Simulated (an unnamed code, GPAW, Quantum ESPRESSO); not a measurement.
# Bands by layer and vacuum level of the (111) face of bcc Li (12-atom slab), part 2 of 6

Wanted: the bands by layer, the work function or ionisation potential, and valence spectra of the (111) face of bcc Li (12-atom slab).

unnamed code, Quantum ESPRESSO 7.5 and GPAW 26.7.0; DFT, PBE, plane-wave PAW, default files, scalar-relativistic (the session's first sound run).

So far, work function, upper face (eV): step 3 (relaxation) 2.93.

**4. Layer-resolved bands, DOS and potential**

The main run: bands along the zone's path, each state's share in the top and middle regions, the DOS and the planar potential.

input.yaml reads:

```yaml
crystal:
  lattice:
    - [4.9628996544, 0.0, 0.0]
    - [2.4814498272, 4.2979971772, 0.0]
    - [0.0, 0.0, 24.1435241482]
  atoms:
    - { symbol: Li, position: [0.0, 0.0, 0.7272025909] }
    - { symbol: Li, position: [0.3333333333, 0.3333333333, 0.6807029064] }
    - { symbol: Li, position: [0.6666666667, 0.6666666667, 0.6499669002] }
    - { symbol: Li, position: [0.0, 0.0, 0.605477121] }
    - { symbol: Li, position: [0.3333333333, 0.3333333333, 0.562939091] }
    - { symbol: Li, position: [0.6666666667, 0.6666666667, 0.520979697] }
    - { symbol: Li, position: [0.0, 0.0, 0.479020303] }
    - { symbol: Li, position: [0.3333333333, 0.3333333333, 0.437060909] }
    - { symbol: Li, position: [0.6666666667, 0.6666666667, 0.394522879] }
    - { symbol: Li, position: [0.0, 0.0, 0.3500330998] }
    - { symbol: Li, position: [0.3333333333, 0.3333333333, 0.3192970936] }
    - { symbol: Li, position: [0.6666666667, 0.6666666667, 0.2727974091] }
kpoints:
  mp_grid: { grid: [12, 12, 1] }
scf:
  occupations: { method: fermi_dirac, width: 0.05 }
  n_extra_bands: 17
hamiltonian:
  xc: pbe
  pseudopotentials: { kind: paw }
output:
  forces: true
  write_potential: true
  volumetric_format: []
  efg: { contact_densities: true }
  dos:
    projected: true
    de: 0.05
    e_range: [-30, 12]
    method: { smearing: { sigma: 0.15, scheme: gaussian } }
  eigenstates:
    kpoints:
      - [-0.33333333, 0.33333333, 0.0]
      - [-0.375, 0.3125, 0.0]
      - [-0.41666667, 0.29166667, 0.0]
      - [-0.45833333, 0.27083333, 0.0]
      - [0.5, 0.25, 0.0]
      - [0.45833333, 0.22916667, 0.0]
      # [... 30 more points ...]
      - [-0.375, 0.25, 0.0]
      - [-0.35416667, 0.29166667, 0.0]
    e_range: [-8.0, 4.0]
    unfold:
      supercell_matrix: [[1, 0, 0], [0, 1, 0], [0, 0, 1]]
      layers:
        axis: 3
        edges: [0.107121, 0.372278, 0.400518, 0.599482, 0.627721, 0.892878]
```

Command:

```bash
dft run input.yaml --threads 4 --pin off --max-ram 12288MiB --backend cpu --events-out ev --progress --plain --runs-dir out
```

Numbers of over 12 decimals in the logs are rounded to 6 here.

Log:

```text
[...]
Crystal: 12 atoms, lattice volume = 514.994 Å³
Basis set: ecut = 420 eV, 10083 PW (Γ), exchange–correlation on 72×72×324 points (8 copies of the dense FFT grid, shifted against one another)
Bands: 35, of which v1, the nominal top of the filled ones, is band 18 counted from 1 (17 counted from 0)
Symmetry: 12 space group operations
[...]
k-points: 19 of 144
[...]
SCF iter   1: F=—  HF=-2454.826484 eV  |F-HF|=—  |Δ(HF+E_count)|=         —  Δρ=8.04e-4  dr2=9.92e-2  ethr=1.77e-3  ⟨swp⟩=7.9  Hψ=3772  notcnv=0  defer=30
[...]
SCF iter   6: F=-2454.825421 eV  HF=-2454.825421 eV  |F-HF|=4.14e-8  |Δ(HF+E_count)|=   2.31e-7  Δρ=1.52e-6  dr2=3.66e-8  ethr=2.78e-10  ⟨swp⟩=19.1  Hψ=5050  notcnv=0
SCF 1 converged in 6 iterations: F = -2454.825421 eV  dr2 = 3.66e-8
[...]
SCF converged after 6 iterations
Free energy (F): -2454.825421 eV
[...]
Internal energy: -2454.777444 eV  (E = F + TS)
E sigma→0 (E₀):  -2454.801432 eV
Entropy (-TS):   -0.047977 eV (-3.998 meV/atom)
Fermi energy:    -0.939391 eV
[...]
--- Forces (eV/Å), atoms counted from 1 ---
  atom   1  Li    -0.00000000    -0.00000000    -0.01957168
  atom   2  Li     0.00000000    -0.00000000    -0.00865330
  atom   3  Li     0.00000000    -0.00000000    -0.00726822
  atom   4  Li     0.00000000    -0.00000000     0.00427944
  atom   5  Li    -0.00000000    -0.00000000    -0.10257225
  atom   6  Li    -0.00000000     0.00000000     0.04506149
  atom   7  Li    -0.00000000    -0.00000000    -0.04506149
  atom   8  Li    -0.00000000     0.00000000     0.10257225
  atom   9  Li     0.00000000     0.00000000    -0.00427944
  atom  10  Li     0.00000000     0.00000000     0.00726822
  atom  11  Li     0.00000000     0.00000000     0.00865330
  atom  12  Li    -0.00000000     0.00000000     0.01957168
  max |Σ_I F_I| component: 5.11e-18 eV/Å
[...]
atom   1  Li V_zz =    +0.032986   η = 0.0000   by run symmetry: allowed
            electrostatic potential = -158.332668 V   contact ρ = 94.736422 e/Å³
  atom   2  Li V_zz =    +0.068353   η = 0.0000   by run symmetry: allowed
            electrostatic potential = -159.167154 V   contact ρ = 94.809188 e/Å³
  atom   3  Li V_zz =    +0.016895   η = 0.0000   by run symmetry: allowed
            electrostatic potential = -159.330966 V   contact ρ = 94.706922 e/Å³
  atom   4  Li V_zz =    -0.019473   η = 0.0000   by run symmetry: allowed
            electrostatic potential = -159.459867 V   contact ρ = 94.696012 e/Å³
  atom   5  Li V_zz =    +0.010030   η = 0.0000   by run symmetry: allowed
            electrostatic potential = -159.363835 V   contact ρ = 94.736313 e/Å³
  atom   6  Li V_zz =    -0.008997   η = 0.0000   by run symmetry: allowed
            electrostatic potential = -159.350416 V   contact ρ = 94.702845 e/Å³
  atom   7  Li V_zz =    -0.008997   η = 0.0000   by run symmetry: allowed
            electrostatic potential = -159.350416 V   contact ρ = 94.702845 e/Å³
  atom   8  Li V_zz =    +0.010030   η = 0.0000   by run symmetry: allowed
            electrostatic potential = -159.363835 V   contact ρ = 94.736313 e/Å³
  atom   9  Li V_zz =    -0.019473   η = 0.0000   by run symmetry: allowed
            electrostatic potential = -159.459867 V   contact ρ = 94.696012 e/Å³
  atom  10  Li V_zz =    +0.016895   η = 0.0000   by run symmetry: allowed
            electrostatic potential = -159.330966 V   contact ρ = 94.706922 e/Å³
  atom  11  Li V_zz =    +0.068353   η = 0.0000   by run symmetry: allowed
            electrostatic potential = -159.167154 V   contact ρ = 94.809188 e/Å³
  atom  12  Li V_zz =    +0.032986   η = 0.0000   by run symmetry: allowed
            electrostatic potential = -158.332668 V   contact ρ = 94.736422 e/Å³
--- Band table (eV; the first three rows and the last of 19) ---
  k-point 0: bands = [... 14 lower, -3.1303, -2.1934, -1.2206, -0.1340, 0.8411, 1.4049, 1.4049, 1.5074, ... 13 higher]
  k-point 1: bands = [... 14 lower, -3.0871, -2.1489, -1.1772, -0.0984, 0.7231, 0.8526, 0.8526, 1.1734, ... 13 higher]
  k-point 2: bands = [... 14 lower, -2.9574, -2.0157, -1.0486, -0.0854, 0.0130, 0.3282, 0.3565, 0.8166, ... 13 higher]
  k-point 18: bands = [... 14 lower, -2.2515, -1.8498, -1.8498, -1.8349, -1.0813, -1.0813, -1.0438, -0.2230, ... 13 higher]
```

Wall time 8.2 s (4 threads of AMD EPYC 9R14 (Zen 4), shared host); peak memory 1.1 GiB.

This step gave:

| Quantity | Value |
| --- | --- |
| free energy | -2454.8254 eV |
| energy at zero smearing | -2454.8014 eV |
| smearing term TS | 0.04798 eV |
| Fermi energy | -0.9394 eV |
| share of occupied states in no projected shell | 0.0897 of the occupied states in the window |
| DOS at the Fermi level | 6.048 states/eV/cell |
| work function, upper face | 2.910 eV |
| work function, lower face | 2.910 eV |

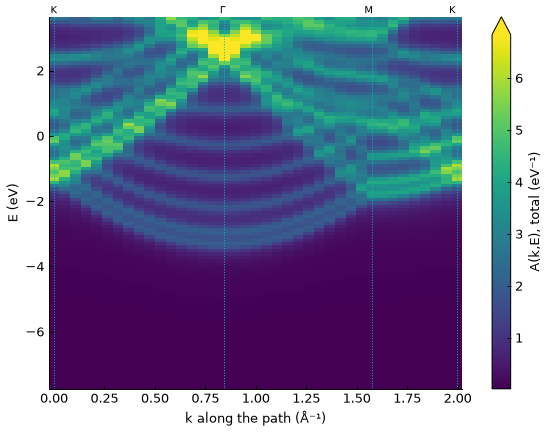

A(k,E), total over k along the path and E. Zero: Fermi level.

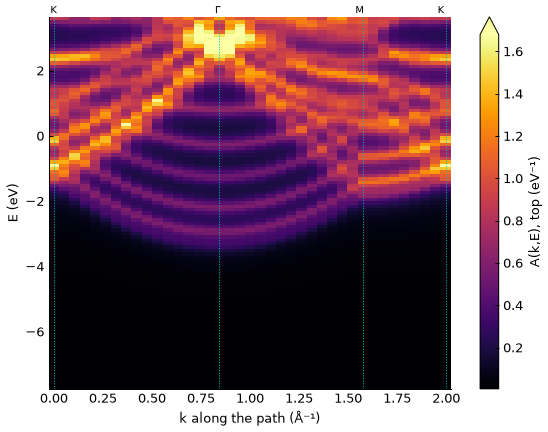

A(k,E), top over k along the path and E. Zero: Fermi level.

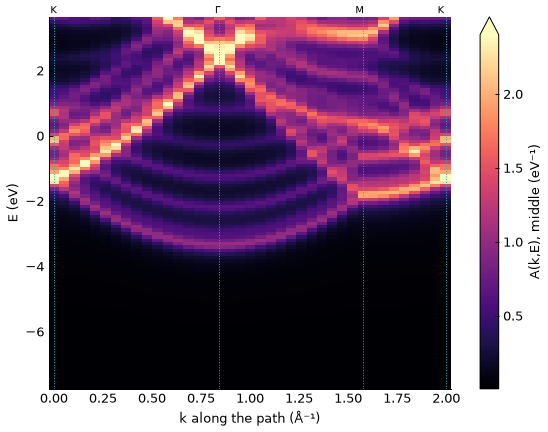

A(k,E), middle over k along the path and E. Zero: Fermi level.

Peaks of A(k,E) at the labelled points: for each region the eleven nearest the zero at most, each over 6 % of that point's highest, and the highest may be left out; weight and spread sum the levels within three half widths or 0.3 eV, so near peaks share levels. Peaks of the spectral function, the first 40 of 64 rows:

| point | weight on | E (eV) | A (1/eV) | weight near the peak | rms spread of levels (eV) |
| --- | --- | --- | --- | --- | --- |
| K | total | -1.3 | 5.933 | 6 | 0.204 |
| K | total | -0.92 | 6.107 | 6 | 0.204 |
| K | total | -0.14 | 5.429 | 3 | 0.018 |
| K | total | 0.72 | 4.166 | 3 | 0.156 |
| K | total | 1.38 | 2.529 | 2 | 0.183 |
| K | total | 2.36 | 3.456 | 2 | 0 |
| K | top | -1.26 | 1.073 | 1.358 | 0.191 |
| K | top | -0.92 | 1.704 | 1.358 | 0.191 |
| K | top | -0.14 | 1.527 | 0.847 | 0.017 |
| K | top | 0.74 | 1.121 | 0.874 | 0.164 |
| K | top | 1.02 | 1.039 | 1.216 | 0.285 |
| K | top | 1.38 | 0.857 | 0.722 | 0.183 |
| K | top | 2.38 | 1.5 | 0.89 | 0 |
| K | middle | -1.3 | 2.992 | 2.347 | 0.181 |
| K | middle | -0.12 | 2.169 | 1.233 | 0.018 |
| K | middle | 0.72 | 1.598 | 1.01 | 0.12 |
| K | middle | 2.36 | 0.263 | 0.115 | 0 |
| Γ | total | -3.32 | 2.009 | 2 | 0.203 |
| Γ | total | -2.96 | 2.078 | 2 | 0.203 |
| Γ | total | -2.2 | 1.873 | 1 | 0 |
| Γ | total | -1.26 | 1.834 | 1 | 0 |
| Γ | total | -0.28 | 1.846 | 1 | 0 |
| Γ | total | 0.8 | 1.955 | 1 | 0 |
| Γ | total | 1.82 | 2.736 | 3 | 0.266 |
| Γ | total | 2.44 | 8.008 | 10 | 0.232 |
| Γ | total | 2.84 | 10.04 | 10 | 0.232 |
| Γ | top | -2.94 | 0.585 | 0.443 | 0.186 |
| Γ | top | -2.2 | 0.58 | 0.317 | 0 |
| Γ | top | -1.26 | 0.529 | 0.288 | 0 |
| Γ | top | -0.28 | 0.59 | 0.325 | 0 |
| Γ | top | 0.8 | 0.663 | 0.357 | 0 |
| Γ | top | 1.8 | 0.75 | 0.648 | 0.282 |
| Γ | top | 2.84 | 2.754 | 2.385 | 0.212 |
| Γ | middle | -3.34 | 1.042 | 0.8 | 0.177 |
| Γ | middle | -2.2 | 0.647 | 0.35 | 0 |
| Γ | middle | -1.26 | 0.62 | 0.343 | 0 |
| Γ | middle | -0.28 | 0.429 | 0.218 | 0 |
| Γ | middle | 0.8 | 0.524 | 0.258 | 0 |
| Γ | middle | 2.4 | 3.631 | 3.219 | 0.218 |
| M | total | -1.78 | 4.012 | 4 | 0.202 |

The DOS has structure finer than the step of the table below, so its rows give means over 0.5 eV, whole bins alone (the curve runs from -5.22 to 4.08 eV). Peaks (eV: height): total 0.47: 7.28, 1.77: 6.04, 2.48: 7.28, 3.58: 10.2; Li 2s -1.73: 3.86, -0.12: 4.86, 2.48: 2.53, 3.48: 2.04; Li 2p* 0.88: 4.78, 1.77: 4.49, 2.48: 4.75.

* holds the states left over by the projection beside any projected weight of its own. Table of DOS by E, zero at the Fermi level; means over each step; values in states/eV/cell:

| E (eV) | total | Li 2s | Li 2p* |
| --- | --- | --- | --- |
| -4.0 | 2.7e-5 | 2.7e-5 | 0 |
| -3.5 | 0.268 | 0.267 | 6.7e-4 |
| -3.0 | 1.60 | 1.59 | 0.00901 |
| -2.5 | 2.39 | 2.36 | 0.0294 |
| -2.0 | 3.35 | 3.27 | 0.0811 |
| -1.5 | 3.71 | 3.54 | 0.169 |
| -1.0 | 4.57 | 4.20 | 0.369 |
| -0.5 | 5.00 | 4.23 | 0.770 |
| 0.0 | 6.35 | 4.46 | 1.89 |
| 0.5 | 6.96 | 3.21 | 3.75 |
| 1.0 | 6.21 | 2.10 | 4.11 |
| 1.5 | 5.36 | 1.64 | 3.72 |
| 2.0 | 4.78 | 1.36 | 3.42 |
| 2.5 | 5.89 | 1.84 | 4.06 |
| 3.0 | 4.73 | 0.946 | 3.78 |
| 3.5 | 8.53 | 1.75 | 6.78 |

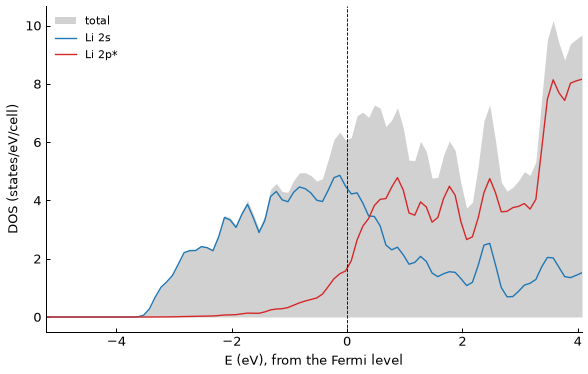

DOS, plotted against E.

Sums over each group's atoms; a table of it gives point samples, which can step over narrow peaks. DOS of the group against E, zero at the Fermi level; values in states/eV:

| E (eV) | other layers: Li 2s | middle: Li 2s | layer 2: Li 2s | layer 3: Li 2s | layer 1: Li 2s |
| --- | --- | --- | --- | --- | --- |
| -4 | 0 | 0 | 0 | 0 | 0 |
| -3 | 0.634 | 0.643 | 0.104 | 0.138 | 0.0407 |
| -2 | 1.33 | 1.05 | 0.309 | 0.292 | 0.202 |
| -1 | 1.66 | 1.40 | 0.357 | 0.272 | 0.429 |
| 0 | 1.96 | 1.26 | 0.355 | 0.325 | 0.511 |
| 1 | 0.822 | 0.590 | 0.201 | 0.156 | 0.253 |
| 2 | 0.547 | 0.253 | 0.0692 | 0.0571 | 0.315 |
| 3 | 0.336 | 0.451 | 0.0482 | 0.0722 | 0.0421 |
| 4 | 0.670 | 0.420 | 0.127 | 0.173 | 0.0711 |

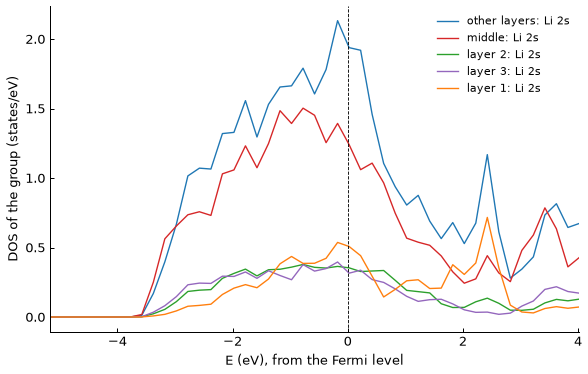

DOS of the group against E.

This run's widths, added to any smearing of the DOS itself: Gaussian 0.35 eV, Lorentzian 0.2 eV. Intensity against binding energy, zero at the Fermi level; values in % of the maximum within 13 eV:

| binding energy (eV) | 21.2 eV | 100 eV | 1486.7 eV | 5950 eV |
| --- | --- | --- | --- | --- |
| -1.0 | 2.56 | 2.55 | 2.54 | 2.54 |
| -0.5 | 6.83 | 6.79 | 6.71 | 6.71 |
| 0.0 | 57.5 | 57.0 | 56.0 | 56.0 |
| 0.5 | 98.3 | 98.0 | 97.4 | 97.4 |
| 1.0 | 97.8 | 98.1 | 98.2 | 98.2 |
| 1.5 | 84.1 | 84.0 | 85.2 | 85.3 |
| 2.0 | 75.3 | 75.1 | 76.7 | 76.8 |
| 2.5 | 56.6 | 55.9 | 58.0 | 58.1 |
| 3.0 | 36.9 | 36.0 | 38.0 | 38.1 |
| 3.5 | 10.3 | 9.92 | 10.6 | 10.6 |
| 4.0 | 2.33 | 2.28 | 2.38 | 2.39 |
| 4.5 | 1.25 | 1.23 | 1.27 | 1.27 |
| 5.0 | 0.828 | 0.819 | 0.841 | 0.843 |

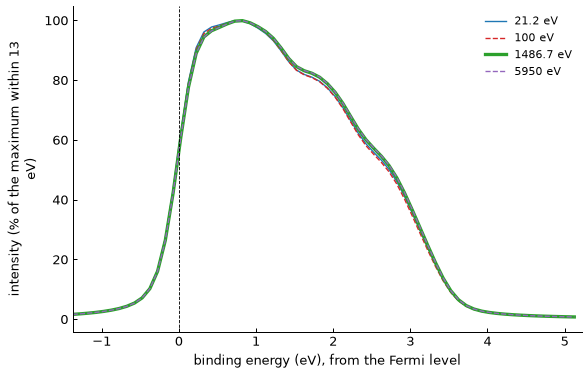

Intensity, plotted against binding energy.

Maxima picked by a test of local sharpness, so broad peaks and shoulders can be missing; peaks within 0.45 eV of a curve's cut are left out. Valence peaks, by row:

| photon energy (eV) | binding energy (eV) | height (% of the maximum within 13 eV) | main shell | its share (%) |
| --- | --- | --- | --- | --- |
| 21.2 | 0.75 | 100 | Li 2s | 98.01 |
| 100 | 0.8 | 100 | Li 2s | 99.49 |
| 1487 | 0.8 | 100 | Li 2s | 99.96 |
| 5950 | 0.8 | 100 | Li 2s | 99.99 |

The planar mean, electrostatic potential oscillates, so the rows of the table below give means over windows of 2.5 Å about each position, cut where the curve ends. Its maxima inside the range that stand out by 2 % of the span (Å: eV): 7.2: -0.296, 9.1: -0.234, 10.0: -0.269, 11.0: -0.364, 12.1: -0.375, 13.1: -0.364, 14.2: -0.269, 15.1: -0.234, 17.0: -0.296. Its minima: 6.7: -0.685, 8.0: -1.42, 9.5: -0.673, 10.6: -0.738, 11.6: -0.760, 12.5: -0.760, 13.6: -0.738, 14.6: -0.673, 16.1: -1.42, 17.4: -0.685.

From the Fermi level. Planar mean, electrostatic potential against z; means over each step:

| z (Å) | planar mean, electrostatic potential (eV) |
| --- | --- |
| 0.0 | 2.91 |
| 2.5 | 2.90 |
| 5.0 | 2.27 |
| 7.5 | -0.809 |
| 10.0 | -0.462 |
| 12.5 | -0.567 |
| 15.0 | -0.679 |
| 17.5 | 0.0928 |
| 20.0 | 2.76 |
| 22.5 | 2.91 |

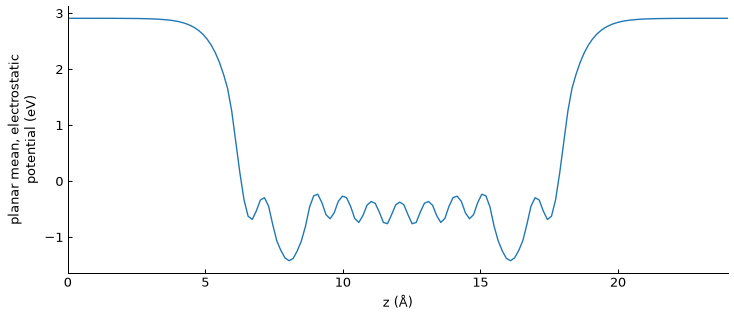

Planar mean, electrostatic potential against z.

Sums over each group's atoms; left-over states aren't shared out by site. Site centres, by row:

| group | element | shell | occupied states | centre of occupied part (eV) | centre up to the window's top (eV) |
| --- | --- | --- | --- | --- | --- |
| layer 1 | Li | 2s | 0.8332 | -1.055 | 0.4071 |
| layer 2 | Li | 2s | 0.9256 | -1.357 | -0.1691 |
| layer 3 | Li | 2s | 0.9288 | -1.431 | -0.1626 |
| middle | Li | 2s | 3.663 | -1.425 | -0.1722 |
| other layers | Li | 2s | 4.561 | -1.372 | -0.05223 |

Window up to 4.1 eV. Shell moments, by row:

| element | shell | occupied states an atom | centre of occupied part (eV) | rms width of occupied part (eV) | centre up to the window's top (eV) | rms width up to the window's top (eV) |
| --- | --- | --- | --- | --- | --- | --- |
| Li | 2s | 0.9092 | -1.369 | 0.8886 | -0.0652 | 1.855 |
| Li | 2p* | 0.08962 | -0.6051 | 0.5689 | 2.254 | 1.399 |

The broadened DOS, unweighted empty DOS by E, zero at the Fermi level; read off at these points:

| E (eV) | broadened DOS, unweighted empty DOS (states/eV/cell) |
| --- | --- |
| -0.50 | 0.0710 |
| 0.00 | 3.29 |
| 0.50 | 6.86 |
| 0.57 | 6.88 |
| 1.00 | 6.21 |
| 1.50 | 5.37 |
| 2.00 | 4.95 |
| 2.50 | 5.66 |
| 3.00 | 5.04 |

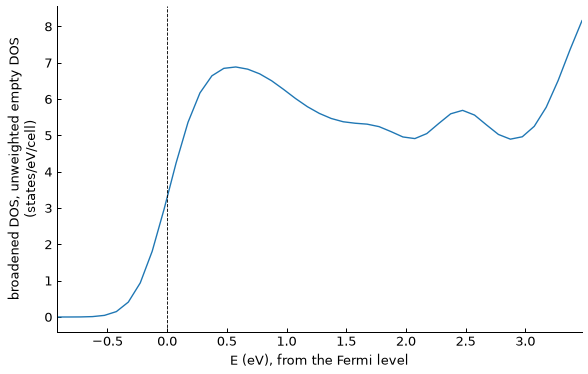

Broadened DOS, unweighted empty DOS, plotted against E.

Recipe: projected DOS times atomic cross section and asymmetry factor (unpolarised light, 54.7° from the beam), occupied states only, Fermi edge at 20 K, a Lorentzian width of 0.2 eV growing by 0 eV per eV of binding energy, and a resolution of 0.35 eV. Each atom is damped by exp[−depth/(λ cos θ)], θ = 0° from the normal, λ from the universal curve. Curves are cut 10 eV under the photon energy, above any shell that the free atom's threshold puts out of reach, or at the lower edge of the window: 5.2 eV at 21.2 eV, 5.2 eV at 100 eV, 5.2 eV at 1486.7 eV and 5.2 eV at 5950 eV. A star in tables and legends marks shells that hold the states left over by the projection (9.0 % of the filled ones), a stand-in for orbitals that the files don't project on. Matrix elements of the solid and inelastic losses aren't modelled, nor non-dipole terms, which matter above 3 keV.

Share of each shell in the spectrum's area (%), by photon energy:

| shell | 21.2 eV | 100 eV | 1486.7 eV | 5950 eV |
| --- | --- | --- | --- | --- |
| Li 2s | 98.4 | 99.6 | 100.0 | 100.0 |
| Li 2p* | 1.6 | 0.4 | 0.0 | 0.0 |

Regions along c: top from 15.2 to 21.6 Å, middle from 9.7 to 14.5 Å.

States with weight above 0.08 nearest the zero at K of the zone, within the window kept, -3.3 to 3.6 eV (levels that the program groups as degenerate share a row):

| E (eV) | weight, total | weight, top | weight, middle |
| --- | --- | --- | --- |
| -1.31 | 1.00 | 0.14 | 0.57 |
| -1.31 | 2.00 | 0.30 | 1.14 |
| -0.91 | 2.00 | 0.62 | 0.45 |
| -0.90 | 1.00 | 0.29 | 0.19 |
| -0.14 | 2.00 | 0.59 | 0.78 |
| -0.10 | 1.00 | 0.25 | 0.45 |
| 0.72 | 2.00 | 0.49 | 0.85 |
| 1.05 | 1.00 | 0.38 | 0.16 |
| 1.41 | 1.00 | 0.34 | 0.19 |
| 2.37 | 2.00 | 0.89 | 0.12 |

States with weight above 0.08 nearest the zero at Γ of the zone, within the window kept, -3.3 to 3.6 eV (levels that the program groups as degenerate share a row):

| E (eV) | weight, total | weight, top | weight, middle |
| --- | --- | --- | --- |
| -2.19 | 1.00 | 0.32 | 0.35 |
| -1.25 | 1.00 | 0.29 | 0.34 |
| -0.28 | 1.00 | 0.33 | 0.22 |
| 0.81 | 1.00 | 0.36 | 0.26 |
| 1.78 | 1.00 | 0.31 | 0.18 |
| 2.34 | 2.00 | 0.33 | 1.08 |
| 2.45 | 2.00 | 0.31 | 1.09 |
| 2.78 | 2.00 | 0.66 | 0.42 |
| 2.81 | 1.00 | 0.31 | 0.17 |
| 2.88 | 1.00 | 0.13 | 0.09 |

States with weight above 0.08 nearest the zero at M of the zone, within the window kept, -3.3 to 3.6 eV (levels that the program groups as degenerate share a row):

| E (eV) | weight, total | weight, top | weight, middle |
| --- | --- | --- | --- |
| -1.41 | 1.00 | 0.32 | 0.22 |
| -1.40 | 1.00 | 0.30 | 0.20 |
| -0.65 | 1.00 | 0.32 | 0.34 |
| -0.63 | 1.00 | 0.27 | 0.44 |
| 0.17 | 1.00 | 0.25 | 0.42 |
| 0.41 | 1.00 | 0.15 | 0.56 |
| 0.41 | 1.00 | 0.33 | 0.26 |
| 0.88 | 1.00 | 0.33 | 0.18 |
| 1.17 | 1.00 | 0.32 | 0.23 |
| 1.76 | 1.00 | 0.38 | 0.15 |

The largest force component on a free atom is 0.020 eV/Å, so the atoms are at rest for these settings too. At the Fermi level the DOS is 6.05 states/eV a cell.

[end of part 2 of 6]

[Logs are printed without paths, hosts, clocks, repeated set-up lines and the standing remarks that a program may print on its own settings, such as how far it seeks lower states.]

[Hosts, paths, dates, database ids (printed as entryN), source tags and the programs' standing remarks are cut or masked in the printed files.]

[Maps of the electrostatic potential energy from the unnamed code leave out the sawtooth potential of an applied field or a dipole correction, so their vacuum need not be flat; work functions include it.]
